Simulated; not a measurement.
# Relaxation around Pb on the Zn site in ZnO

Pb on the Zn site in ZnO, a crystal with space group P6₃mc: neutral, in a supercell of 72 atoms. The atoms were relaxed with r²SCAN.

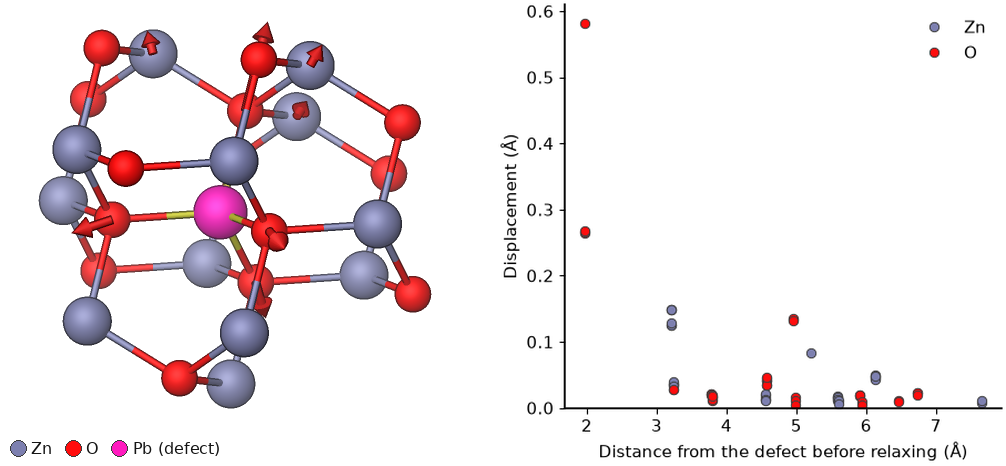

Left: the surroundings of the defect before relaxing, with arrows 3 times as long as the displacements. Right: how far each other atom moves.

The nearest neighbours of the Pb atom are four O. Their distance from it grows from 1.97 to 2.31 Å on average. They don't all do so alike: afterwards they lie between 2.28 and 2.43 Å away. Pb itself leaves the site's centre by 0.13 Å. The largest displacement of another atom is 0.58 Å; beyond 4.9 Å, half the shortest distance between a defect and its periodic image, no atom moves by more than 0.14 Å.

Measured cost: 5.3 min on 4 threads of Arm Neoverse V1, shared host (relaxation of atoms, r2SCAN, Zn35PbO36, 72 atoms, k-mesh 1×1×1, cutoff 500 eV).
